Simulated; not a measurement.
## Ti$_{8}$O$_{19}$: geometry relaxation (part 2 of 3)

Ti$_{8}$O$_{19}$ (slab, 27 atoms in the cell); DFT PBE+D3(BJ), scalar-relativistic, plane waves, PAW, no spin polarisation; cutoff 420 eV, 2×3×1 k-mesh, Gaussian smearing of 0.05 eV. The structure derives from an entry of the Crystallography Open Database. The input holds or restrains some coordinates. It belongs to a series of runs on one base structure; here: 1 O3 a cell, upright, over a bridge O-Ti site.

## Log, continued
```
SCF iter   1: F=—  HF=-30803.796701 eV  |F-HF|=—  |Δ(HF+E_count)|=         —  Δρ=4.12e-3  dr2=3.95e-2  ethr=2.49e-4  p=0.014 e·Å  D=2.53e-3 V/Å  ΔV_dip=-0.07 eV  dr2_dipole=4.49e-4  V_vac-E_F(+/−)=6.62/6.68 eV  ⟨swp⟩=3.5  Hψ=948  notcnv=0  defer=30
efield: sawtooth ramp at fractional position 0.9700 (handed on by an earlier solve), width 0.0400; the density the first Hamiltonian is built on has a dipole p = 0.014 e·Å; the dipole correction subtracts the counter field D = 2.53e-3 V/Å, which shifts the + side's vacuum level by -0.07 eV against the − side's; the planar-averaged density in the ramp window peaks in size at 5.7e-6 e/Å³
preconditioner: auto → LDOS  [insulator: Δε(μ)=0.122 eV  Ē_g=9.576 eV  σ=0.050 eV  W_gap=0.90  n_scr=160 (ndim 8)  ℏωp=14.0 eV  f_vac=0.663  D(μ)=3.30/eV (n_scr^D=6)  ε∞_Penn≈3.1  β→1.0]
SCF iter   2: F=—  HF=-30803.789909 eV  |F-HF|=—  |Δ(HF+E_count)|=   6.79e-3  Δρ=1.26e-3  dr2=9.25e-3  ethr=1.88e-5  p=0.011 e·Å  D=1.89e-3 V/Å  ΔV_dip=-0.05 eV  dr2_dipole=1.96e-7  V_vac-E_F(+/−)=6.63/6.68 eV  ⟨swp⟩=2.0  Hψ=904  notcnv=0  defer=32
SCF iter   3: F=—  HF=-30803.790769 eV  |F-HF|=—  |Δ(HF+E_count)|=   8.60e-4  Δρ=8.07e-4  dr2=6.60e-3  ethr=4.41e-6  p=0.013 e·Å  D=2.23e-3 V/Å  ΔV_dip=-0.06 eV  dr2_dipole=4.87e-5  V_vac-E_F(+/−)=6.62/6.68 eV  ⟨swp⟩=2.0  Hψ=773  notcnv=0  defer=32
SCF iter   4: F=—  HF=-30803.791384 eV  |F-HF|=—  |Δ(HF+E_count)|=   6.15e-4  Δρ=7.16e-4  dr2=5.93e-3  ethr=3.14e-6  p=0.013 e·Å  D=2.24e-3 V/Å  ΔV_dip=-0.06 eV  dr2_dipole=4.84e-6  V_vac-E_F(+/−)=6.62/6.68 eV  ⟨swp⟩=2.0  Hψ=891  notcnv=0  defer=32
SCF iter   5: F=—  HF=-30803.791108 eV  |F-HF|=—  |Δ(HF+E_count)|=   2.76e-4  Δρ=4.46e-4  dr2=1.71e-3  ethr=2.83e-6  p=0.013 e·Å  D=2.29e-3 V/Å  ΔV_dip=-0.06 eV  dr2_dipole=8.46e-7  V_vac-E_F(+/−)=6.62/6.68 eV  ⟨swp⟩=2.0  Hψ=572  notcnv=0  defer=32
SCF iter   6: F=—  HF=-30803.791692 eV  |F-HF|=—  |Δ(HF+E_count)|=   5.84e-4  Δρ=3.34e-4  dr2=1.32e-3  ethr=8.15e-7  p=0.014 e·Å  D=2.41e-3 V/Å  ΔV_dip=-0.06 eV  dr2_dipole=1.08e-6  V_vac-E_F(+/−)=6.61/6.68 eV  ⟨swp⟩=2.0  Hψ=737  notcnv=0  defer=32
SCF iter   7: F=—  HF=-30803.791822 eV  |F-HF|=—  |Δ(HF+E_count)|=   1.30e-4  Δρ=9.00e-5  dr2=9.28e-5  ethr=6.30e-7  p=0.014 e·Å  D=2.46e-3 V/Å  ΔV_dip=-0.06 eV  dr2_dipole=1.05e-6  V_vac-E_F(+/−)=6.61/6.68 eV  ⟨swp⟩=2.0  Hψ=659  notcnv=0  defer=32
SCF iter   8: F=—  HF=-30803.792170 eV  |F-HF|=—  |Δ(HF+E_count)|=   3.48e-4  Δρ=4.28e-5  dr2=1.99e-5  ethr=4.42e-8  p=0.014 e·Å  D=2.50e-3 V/Å  ΔV_dip=-0.07 eV  dr2_dipole=9.93e-7  V_vac-E_F(+/−)=6.61/6.67 eV  ⟨swp⟩=2.0  Hψ=737  notcnv=0  defer=29
SCF iter   9: F=—  HF=-30803.792180 eV  |F-HF|=—  |Δ(HF+E_count)|=   9.93e-6  Δρ=1.74e-5  dr2=3.73e-6  ethr=9.49e-9  p=0.014 e·Å  D=2.51e-3 V/Å  ΔV_dip=-0.07 eV  dr2_dipole=7.96e-7  V_vac-E_F(+/−)=6.61/6.68 eV  ⟨swp⟩=2.0  Hψ=729  notcnv=0  defer=29
SCF iter  10: F=—  HF=-30803.792188 eV  |F-HF|=—  |Δ(HF+E_count)|=   8.04e-6  Δρ=1.16e-5  dr2=2.05e-6  ethr=1.78e-9  p=0.014 e·Å  D=2.52e-3 V/Å  ΔV_dip=-0.07 eV  dr2_dipole=3.62e-7  V_vac-E_F(+/−)=6.61/6.68 eV  ⟨swp⟩=2.0  Hψ=655  notcnv=0  defer=29
SCF iter  11: F=—  HF=-30803.792192 eV  |F-HF|=—  |Δ(HF+E_count)|=   4.46e-6  Δρ=6.40e-6  dr2=6.13e-7  ethr=9.75e-10  p=0.014 e·Å  D=2.52e-3 V/Å  ΔV_dip=-0.07 eV  dr2_dipole=1.61e-7  V_vac-E_F(+/−)=6.61/6.68 eV  ⟨swp⟩=2.0  Hψ=630  notcnv=0  defer=29
SCF iter  12: F=—  HF=-30803.792195 eV  |F-HF|=—  |Δ(HF+E_count)|=   3.09e-6  Δρ=3.87e-6  dr2=1.92e-7  ethr=2.92e-10  p=0.014 e·Å  D=2.52e-3 V/Å  ΔV_dip=-0.07 eV  dr2_dipole=5.19e-8  V_vac-E_F(+/−)=6.61/6.68 eV  ⟨swp⟩=2.0  Hψ=550  notcnv=0  defer=29
SCF iter  13: F=-30803.792197 eV  HF=-30803.792197 eV  |F-HF|=6.80e-7  |Δ(HF+E_count)|=   1.53e-6  Δρ=2.14e-6  dr2=4.59e-8  ethr=4.76e-11  p=0.014 e·Å  D=2.53e-3 V/Å  ΔV_dip=-0.07 eV  dr2_dipole=9.36e-9  V_vac-E_F(+/−)=6.61/6.68 eV  ⟨swp⟩=10.0  Hψ=2133  notcnv=0
SCF 16 converged in 13 iterations: F = -30803.792197 eV  dr2 = 4.59e-8
relax step  16: F+E_penalty+E_count = -30803.79219749 eV  Δ(F+E_penalty+E_count) = -3.207e-4 eV  max|allowed force component| = 3.168e-2 eV/Å  Δτ_max = 0.0525 Å  (13 SCF iters, accepted)
```

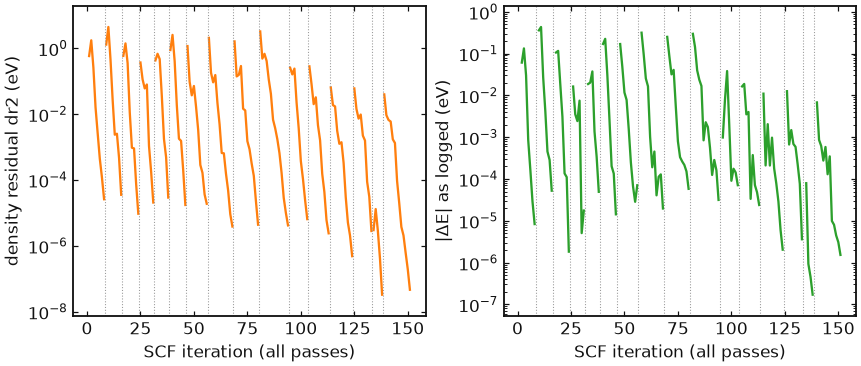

**Figure 1.** Convergence of the self-consistent field: density residual dr2 and size of the energy change against the SCF iteration. The dotted lines part the SCF passes of the relaxation: geometry steps, rejected trials and re-solves on a re-selected basis. The 16 passes take 5 to 14 iterations each, 151 in all.

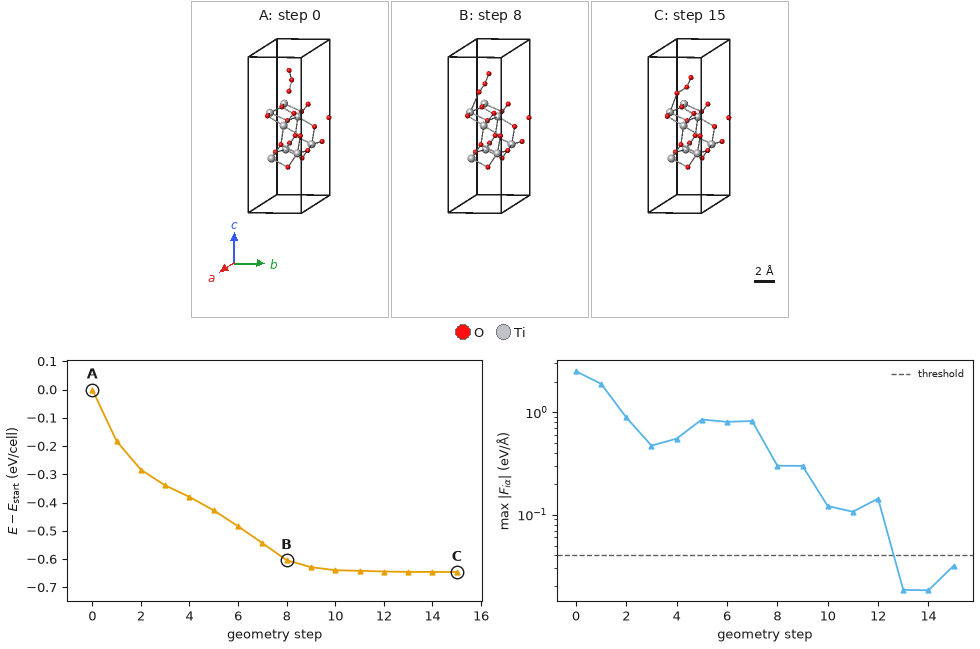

**Figure 2.** Frames of the restrained relaxation (ball-and-stick view of the cell of the calculation, with the vacuum cut short (origin shifted), seen slightly off an axis) above the curves, on which the letters mark them (the first geometry is step 0 here and step 1 in the log).

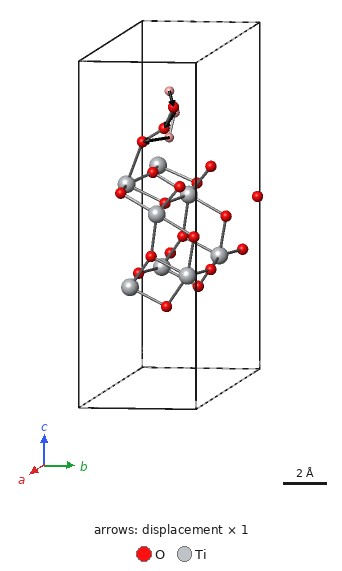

**Figure 3.** Start (faint) and end (solid) with the displacements as black arrows, at true length (ball-and-stick view of the cell of the calculation, with the vacuum cut short (origin shifted), seen slightly off an axis). O27 moves most: 1.44 Å. Largest moves by element: O 1.44 Å, Ti 0.06 Å. The cell stays as it was. Among the contacts that change: Ti21–O27 3.023 → 2.390 Å, O25–O26 1.360 → 1.251 Å, O26–O27 1.234 → 1.310 Å, O13–Ti21 1.777 → 1.813 Å. Among the angles that change: O17–Ti21–O23 171.0° → 175.0°, Ti15–Ti21–O17 149.3° → 145.5°, O25–O26–O27 120.0° → 116.5°. Over 15 geometry steps the energy falls by 0.646 eV per cell of the calculation. Largest force component left free by the constraints: 2.5 eV/Å at the start, 0.032 eV/Å at the end. (Atoms are counted from 1 in the order of the input.)

```
SCF converged after 13 iterations
Free energy (F): -30803.792197 eV
Harris-Foulkes:  -30803.792197 eV  (|F-HF|=6.80e-7)
Internal energy: -30803.789146 eV  (E = F + TS)
E sigma→0 (E₀):  -30803.790672 eV
Entropy (-TS):   -0.003051 eV (-0.113 meV/atom)
Fermi energy:    -2.501636 eV
Dipole field:    D = 0.002585 V/Å  (p = 0.014546 e·Å, saw-weighted, corrected)
Work function:   Φ+ = 6.6085 eV   Φ− = 6.6760 eV
Levels:          The Fermi level and band energies are counted from a zero that moves with the ramp; work functions are not
--- Per-component energies (eV) ---
  E_band       = -3968.331314
  E_kinetic    = 5481.540320
  E_local      = -231042.516598  (includes V_loc(G=0)·N_el)
  E_nonlocal   = 935.044846
  E_hartree    = 112712.076880
  E_xc         = -2179.210321
  E_vxc        = -2760.284762  (∫ρ·V_xc dr)
  E_paw        = -11358.377080  (= ΣΔE_a)
  E_vpaw       = -2007.034444  (= ΣTr[D̂ρ^β])
  E_aug_tail   = 0.046849  (compensation charges beyond the density's cutoff)
  E_efield     = 0.000019  (sawtooth field / dipole correction)
  E_vefield    = 0.756202  (∫n·V_field dr)
  E_ewald      = 94651.568679
  E_disp       = -3.962738  (pairwise vdW)
  E_smearing   = -0.003051  (= −TS)
  E_closure    = 0.000000  (closes the sum)
  Σ components = -30803.792197   (vs F -30803.792197, Δ=0.00e0)
--- Forces (eV/Å), atoms counted from 1 ---
  atom   1  O     -0.00165732    -1.55837244     1.06396921
  atom   2  O      0.00242137    -1.56325964     1.05141392
  atom   3  Ti     0.00864712     4.01258754     2.06533328
  atom   4  Ti    -0.00639486     4.05447372     2.10401198
  atom   5  O     -0.01301262     0.21271136    -1.11128301
  atom   6  O      0.00841124     0.22027743    -1.10335071
  atom   7  O     -0.00822541     0.31222033     0.06283254
  atom   8  O      0.00870767     0.32668500     0.02806456
  atom   9  Ti    -0.00804678    -2.14452555    -1.97460449
  atom  10  Ti     0.00320018    -2.27061756    -2.32556092
  atom  11  O      0.00184129    -0.79736913     0.05550458
  atom  12  O     -0.00423684    -0.80849477     0.08646354
  atom  13  O      0.00512423     0.00527120     0.00100982
  atom  14  O     -0.00052291     0.00138281    -0.00280952
  atom  15  Ti     0.00241401     0.00014440    -0.00258472
  atom  16  Ti    -0.01122511     0.00121392    -0.00821699
  atom  17  O      0.00703829    -0.00103285    -0.00146856
  atom  18  O     -0.00065837    -0.00104228     0.00496784
  atom  19  O      0.00014819    -0.00523936    -0.00118735
  atom  20  O     -0.00389464     0.00313717    -0.00012884
  atom  21  Ti    -0.00300414     0.00195060     0.00241462
  atom  22  Ti     0.00515514     0.00415401     0.00318817
  atom  23  O      0.00503631    -0.00405852     0.00614940
  atom  24  O     -0.00145919     0.00163808     0.00142249
  atom  25  O      0.01385448    -0.00865189    -0.01130765
  atom  26  O      0.02186529    -0.01823012    -0.01534837
  atom  27  O     -0.03167729     0.02301271     0.02112033
  max |Σ_I F_I| component: 1.51e-4 eV/Å
--- Band table (eV) ---
  k-point 0: bands = ["-59.2795", "-59.2698", "-59.1590", "-59.1510", "-59.0606", "-58.9874", "-58.8367", "-58.8303", "-35.6707", "-35.6381", "-35.6308", "-35.6276", "-35.6015", "-35.5015", "-35.5010", "-35.4908", "-35.4778", "-35.4290", "-35.4092", "-35.4043", "-35.3933", "-35.3735", "-35.2745", "-35.2252", "-35.1870", "-35.1667", "-35.1487", "-35.1138", "-35.1120", "-35.0955", "-35.0395", "-35.0306", "-30.5800", "-23.7181", "-20.2032", "-19.9394", "-19.7232", "-19.4396", "-19.2170", "-19.1661", "-19.1543", "-19.0040", "-18.9415", "-18.9202", "-18.8156", "-18.7843", "-18.6188", "-18.5349", "-17.7452", "-17.7312", "-15.8555", "-11.1986", "-11.0190", "-10.7436", "-7.2237", "-7.0260", "-7.0088", "-6.9792", "-6.9680", "-6.8710", "-6.8226", "-6.6521", "-6.5456", "-6.4569", "-6.4417", "-6.3834", "-6.3494", "-6.1199", "-6.0235", "-6.0012", "-5.7973", "-5.7159", "-5.5704", "-5.4024", "-5.3125", "-5.2216", "-5.1745", "-5.1483", "-5.1140", "-5.0571", "-5.0171", "-4.8051", "-4.7538", "-4.6915", "-4.6193", "-4.5083", "-4.4909", "-4.3132", "-4.3047", "-4.2102", "-4.0788", "-4.0223", "-3.8857", "-3.7941", "-3.6735", "-3.6348", "-3.5396", "-3.5159", "-3.4666", "-3.2554", "-3.1202", "-2.8714", "-2.8517", "-2.7848", "-2.5580", "-2.3957", "-0.4540", "0.0854", "0.2015", "0.2741", "0.3273", "0.4386", "0.5827", "0.6106", "0.7008", "0.7574", "0.8355", "0.8643", "0.9487", "0.9586", "1.0995", "1.1092", "1.1392", "1.2518", "1.3039", "1.4469", "1.4832", "1.5646", "1.7291", "1.8710", "1.9456", "2.0618"]
  k-point 1: bands = ["-59.2791", "-59.2695", "-59.1562", "-59.1495", "-59.0634", "-58.9891", "-58.8371", "-58.8306", "-35.6375", "-35.6319", "-35.6270", "-35.6029", "-35.6011", "-35.5029", "-35.4980", "-35.4788", "-35.4626", "-35.4270", "-35.4138", "-35.4022", "-35.3989", "-35.3869", "-35.2788", "-35.2510", "-35.2029", "-35.1757", "-35.1498", "-35.1242", "-35.1126", "-35.0936", "-35.0500", "-35.0385", "-30.5798", "-23.7188", "-20.0336", "-19.8420", "-19.7272", "-19.5443", "-19.2213", "-19.1649", "-19.1567", "-19.0054", "-18.9417", "-18.9131", "-18.9034", "-18.7961", "-18.6735", "-18.5362", "-17.7770", "-17.7320", "-15.8520", "-11.1979", "-11.0248", "-10.7456", "-7.2228", "-7.0231", "-7.0060", "-6.9812", "-6.9458", "-6.8789", "-6.7992", "-6.6462", "-6.5193", "-6.4549", "-6.4391", "-6.4061", "-6.2926", "-6.1113", "-6.0381", "-5.9947", "-5.7577", "-5.7047", "-5.7018", "-5.4894", "-5.3674", "-5.2901", "-5.2513", "-5.1399", "-5.1120", "-5.0810", "-5.0087", "-4.9332", "-4.8893", "-4.5362", "-4.4909", "-4.4398", "-4.2736", "-4.2391", "-4.0851", "-4.0718", "-3.9955", "-3.8392", "-3.8293", "-3.7921", "-3.7306", "-3.7065", "-3.6322", "-3.5985", "-3.4516", "-3.3879", "-3.1476", "-2.9584", "-2.9170", "-2.9125", "-2.6304", "-2.4216", "-0.3933", "0.1210", "0.2333", "0.3014", "0.3655", "0.4594", "0.4839", "0.5685", "0.7232", "0.7869", "0.8351", "0.8702", "0.9062", "0.9460", "0.9733", "1.0784", "1.1120", "1.2306", "1.2650", "1.4548", "1.5777", "1.5978", "1.7516", "1.8546", "2.0041", "2.0759"]
```

The PBE+D3(BJ) relaxation behind this (27 atoms in its input) took 2.8 min of wall time on 8 threads of Arm Neoverse V2, with a peak memory of 2.3 GiB. Launch command: `dft run input.yaml --threads 8 --pin off --max-ram 20480MiB --backend cpu --events-out ev --progress --plain --runs-dir out`. The host was shared, so the time is rough. The program was a development build.
